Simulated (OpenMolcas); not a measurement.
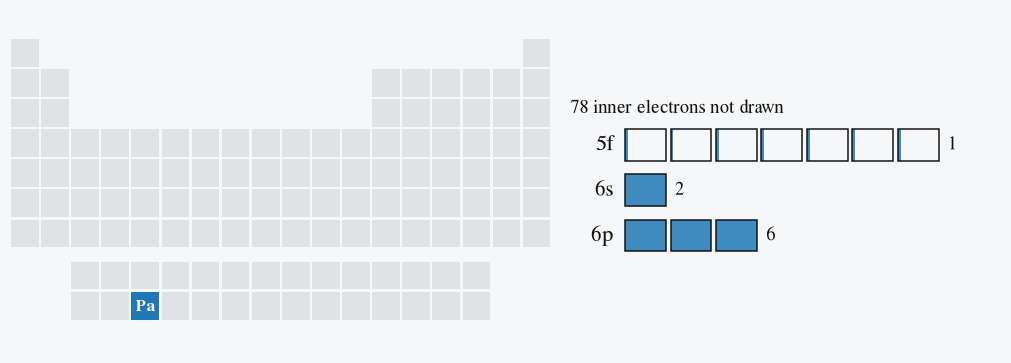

Left, the place of protactinium in the periodic table; right, the outer shells of the leading configuration of the lowest level: a box for each of the 2l + 1 orbitals, shaded by the share of the shell that is filled, with the electron count at the right.

**Pa⁴⁺: multiconfigurational calculation**

System: Pa⁴⁺, among 6 point charges of −2 e at 2.43 Å, octahedron (Oh), whose field is part of the energies.
Method: state-averaged CASSCF, active space 1 electron in the shell 5f, basis ANO-RCC-VDZP, DKH2 scalar Hamiltonian, spin-orbit coupling by RASSI with atomic mean-field integrals (OpenMolcas).

### Input
```
&GATEWAY
Coord
1

Pa 0.0 0.0 0.0
Basis=ANO-RCC-VDZP
Group=XYZ
NoMove
AngMom=0.0 0.0 0.0
AMFI
XField
3 Angstrom 0
2.430000 0.000000 0.000000 -2.000000
0.000000 2.430000 0.000000 -2.000000
0.000000 0.000000 2.430000 -2.000000
&SEWARD
&RASSCF
FileOrb=start.orb
Symmetry=2
Spin=2
nActEl=1 0 0
Inactive=21 22
Ras2=0 7
CIRoot=7 7 1
SDav=7
CIMx=300
Iter=120 100
PrWF=0.3
OrbListing=Nothing
MaxOrb=0
>>> COPY $Project.JobIph JOB001
&RASSI
NrOfJobIphs=1 7
1 2 3 4 5 6 7
IphNames
JOB001
EJob
SpinOrbit
DIPRint=1.0
SOCoupling=1000.0
Subsets=2
Property=9
'ANGMOM' 1 'ANGMOM' 2 'ANGMOM' 3 'MLTPL  1' 1 'MLTPL  1' 2 'MLTPL  1' 3
'AMFI' 1 'AMFI' 2 'AMFI' 3
SOProperty=3
'ANGMOM' 1 'ANGMOM' 2 'ANGMOM' 3
```

The file start.orb holds starting orbitals from an earlier step. A driver script formed the levels outside the program, from RASSI's spin-orbit matrix and the active-space energies, averaged over the components of each term or state.

Hardware: 1 thread of Arm Neoverse V1, 24 GiB of memory available, shared host.

Run as:
```bash
OMP_NUM_THREADS=1 MOLCAS_MEM=2252 MOLCAS_PROJECT=a pymolcas a.inp > a.log  # once for each step of the input, in one work folder
```

### Output (extracts)
```
--- SEWARD ---
Basis set label: PA.ANO-RCC...8S7P5D3F1G.

      Electronic valence basis set:
      ------------------
      Associated Effective Charge  91.000000 au
      Associated Actual Charge     91.000000 au
      Nuclear Model: Point charge

      Shell  nPrim  nBasis  Cartesian Spherical Contaminant
         s      27       8        X
         p      24       7        X
         d      18       5                 X
         f      14       3                 X
         g       6       1                 X
                  Relativistic Douglas-Kroll-Hess integrals:
                    - DKH order of Hamiltonian: 2
                    - DKH order of Properties : 0
                  Atomic mean-field integrals
--- RASSCF ---
Wave function specifications:
      -----------------------------

      Number of closed shell electrons          86
      Number of electrons in active shells       1
      Max number of holes in RAS1 space          0
      Max nr of electrons in RAS3 space          0
      Number of inactive orbitals               43
      Number of active orbitals                  7
      Number of secondary orbitals              34
      Spin quantum number                      0.5
      State symmetry                             2
Orbital specifications:
      -----------------------

      Symmetry species                           1   2
                                                ag  au
      Frozen orbitals                            0   0
      Inactive orbitals                         21  22
      Active orbitals                            0   7
      RAS1 orbitals                              0   0
      RAS2 orbitals                              0   7
      RAS3 orbitals                              0   0
      Secondary orbitals                        21  13
      Deleted orbitals                           0   0
      Number of basis functions                 42  42
      Number of CSFs                             7
      Number of root(s) required                 7
      Iter CI   SX   CI       RASSCF       Energy    max ROT     max BLB   max BLB  Level Ln srch  Step   QN
          iter iter root      energy       change     param      element    value   shift minimum  type update
 Nr of preliminary CI iterations:   1
      Total energies have been shifted. Add               -27000.00 au
        1   1    9    0  -185.79001891    0.00E+00  -1.51E-01*  21  31 2  2.03E-01*  0.26   0.00    SX    NO
        2   1    8    0  -185.87959747   -8.96E-02*  2.11E-02   17  30 1  5.55E-02*  0.39   0.00    SX    NO
        3   1    8    0  -185.88350373   -3.91E-03* -3.51E-03   20  30 2  1.31E-02*  0.37   0.00    SX    NO
        4   1    7    0  -185.88377719   -2.73E-04*  1.41E-03   20  30 2  3.10E-03*  0.37   0.00    SX    NO
        5   1    6    0  -185.88380628   -2.91E-05*  5.89E-04   22  26 2  1.36E-03*  0.37   1.42    LS   YES
        6   1    6    0  -185.88380906   -2.78E-06*  3.74E-04   18  31 1 -1.20E-03*  0.37   1.00    QN   YES
        7   1    5    0  -185.88381200   -2.94E-06* -1.48E-04   22  26 2  3.21E-04*  0.37   1.11    QN   YES
        8   1    5    0  -185.88381226   -2.61E-07* -7.26E-05   22  32 2 -1.18E-04*  0.37   1.49    LS   YES
        9   1    5    0  -185.88381229   -3.15E-08* -2.37E-05   22  32 2 -7.33E-05   0.37   1.00    QN   YES
       10   1    4    0  -185.88381230   -1.09E-08*  4.50E-06   19  32 1  1.06E-05   0.37   1.16    QN   YES
       11   1    3    0  -185.88381230   -3.78E-10   7.48E-07   22  39 2  2.93E-06   0.37   1.09    QN   YES
      Convergence after 11 iterations
       12   1    3    0  -185.88381230    7.28E-12   7.48E-07   22  39 2  5.03E-07   0.37   1.09    QN   YES
      Natural orbitals and occupation numbers for root  1
      sym 2:   1.000000   0.000000   0.000000  -0.000000   0.000000  -0.000000   0.000000
      Natural orbitals and occupation numbers for root  2
      sym 2:   0.000000   0.000000   1.000000   0.000000   0.000000   0.000000   0.000000
      Natural orbitals and occupation numbers for root  3
      sym 2:  -0.000000  -0.000000   0.000000  -0.000000   1.000000   0.000000  -0.000000
::    RASSCF root number  1 Total energy: -27185.89420756
::    RASSCF root number  2 Total energy: -27185.88630075
::    RASSCF root number  3 Total energy: -27185.88630075
::    RASSCF root number  4 Total energy: -27185.88630075
::    RASSCF root number  5 Total energy: -27185.87785877
::    RASSCF root number  6 Total energy: -27185.87785877
::    RASSCF root number  7 Total energy: -27185.87785877
--- RASSI ---
SPIN-FREE ENERGIES:
  (Shifted by EMIN (a.u.) =     -27185.8942075565)

 SF State       Relative EMIN(au)   Rel lowest level(eV)    D:o, cm**(-1)      L_eff

     1             0.0000000000        0.0000000000              0.0000         3.0
     2             0.0079068062        0.2151551570           1735.3434         3.0
     3             0.0079068062        0.2151551570           1735.3434         3.0
     4             0.0079068062        0.2151551570           1735.3434         3.0
     5             0.0163487837        0.4448730669           3588.1433         3.0
     6             0.0163487837        0.4448730669           3588.1433         3.0
     7             0.0163487837        0.4448730669           3588.1433         3.0
     Dipole printing threshold changed to   1.00000000E+00
Eigenvalues of complex Hamiltonian:
   -----------------------------------
  (Shifted by EMIN (a.u.) =     -27185.8942075565)

 SO State       Relative EMIN(au)   Rel lowest level(eV)    D:o, cm**(-1)     J-value

     1            -0.0123428741        0.0000000000              0.0000         2.0
     2            -0.0123428741        0.0000000000              0.0000         2.0
     3            -0.0039000507        0.2297409279           1852.9855         1.4
     4            -0.0039000507        0.2297409279           1852.9855         1.4
     5            -0.0039000505        0.2297409331           1852.9856         2.5
     6            -0.0039000505        0.2297409331           1852.9856         2.5
     7             0.0161319492        0.7748394136           6249.5013         2.8
     8             0.0161319492        0.7748394136           6249.5013         2.8
     9             0.0240234040        0.9895768391           7981.4755         2.5
    10             0.0240234040        0.9895768391           7981.4755         2.5
    11             0.0240234042        0.9895768446           7981.4755         3.0
    12             0.0240234042        0.9895768446           7981.4755         3.0
    13             0.0287309875        1.1176767124           9014.6706         2.8
    14             0.0287309875        1.1176767124           9014.6706         2.8
Weights of the five most important spin-orbit-free states for each spin-orbit state.

 SO State  Total energy (au)           Spin-free states, spin, and weights
 -------------------------------------------------------------------------------------------------------
    1        -0.012343       1 0.5  0.5665    3 0.5  0.1445    2 0.5  0.1445    4 0.5  0.1445    6 0.5  0.0000
    2        -0.012343       1 0.5  0.5665    3 0.5  0.1445    2 0.5  0.1445    4 0.5  0.1445    6 0.5  0.0000
    3        -0.003900       4 0.5  0.3117    5 0.5  0.2535    6 0.5  0.2430    3 0.5  0.0959    2 0.5  0.0958
    4        -0.003900       4 0.5  0.3116    5 0.5  0.2536    6 0.5  0.2428    3 0.5  0.0960    2 0.5  0.0959
    5        -0.003900       7 0.5  0.3309    2 0.5  0.2398    3 0.5  0.2397    6 0.5  0.0882    5 0.5  0.0775
    6        -0.003900       7 0.5  0.3309    2 0.5  0.2398    3 0.5  0.2396    6 0.5  0.0881    5 0.5  0.0776
    7         0.016132       1 0.5  0.4335    4 0.5  0.1888    3 0.5  0.1888    2 0.5  0.1888    6 0.5  0.0000
    8         0.016132       1 0.5  0.4335    4 0.5  0.1888    3 0.5  0.1888    2 0.5  0.1888    6 0.5  0.0000
    9         0.024023       7 0.5  0.3355    2 0.5  0.2368    3 0.5  0.2361    6 0.5  0.0890    5 0.5  0.0790
   10         0.024023       7 0.5  0.3355    2 0.5  0.2368    3 0.5  0.2361    6 0.5  0.0890    5 0.5  0.0790
   11         0.024023       4 0.5  0.3074    5 0.5  0.2567    6 0.5  0.2467    3 0.5  0.0949    2 0.5  0.0942
   12         0.024023       4 0.5  0.3074    5 0.5  0.2567    6 0.5  0.2467    3 0.5  0.0949    2 0.5  0.0942
```

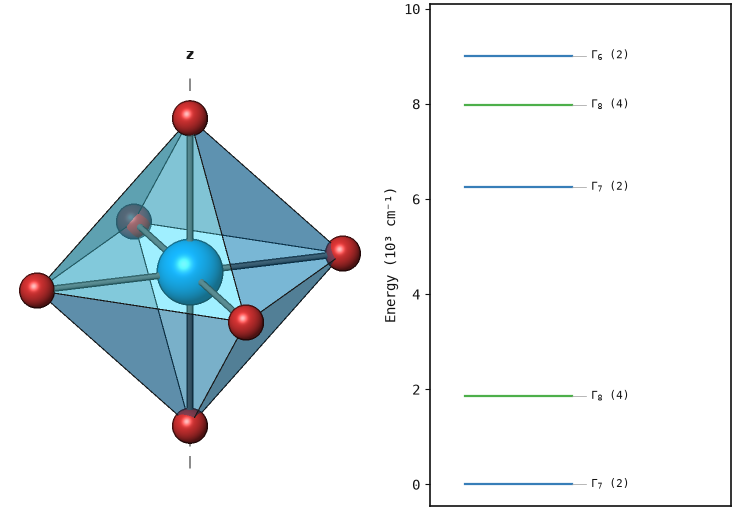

Pa⁴⁺ (5f) among 6 point charges of −2 e at 2.43 Å, arranged as: octahedron (Oh), with its levels. Labels give the representation in O, Td, D4 or D3 as the site allows (double group for half-integer spin) where it could be assigned and, in brackets, the degeneracy; spin-free states, where drawn, share the zero of the spin-orbit levels. The ground level is Γ₇, a Kramers doublet, 100 % from states of spin multiplicity 2, effective J = 2.52, with |mJ| = 3/2 the largest share (82 %). Its principal g values are 1.15, 1.15 and 1.15, isotropic. The next level lies at 1,850 cm⁻¹ (Γ₈). The lowest J multiplet spreads over 1,850 cm⁻¹.

### Key numbers

```tsv
quantity	value
outcome	converged
energy of the lowest spin-free term	−27185.89421 hartree
energy of the lowest spin-orbit level	−27185.90655 hartree
largest spread among components of a term	0.0 cm⁻¹
wall time	2.5 s
```

### Remarks

Limits: point charges have no covalency.
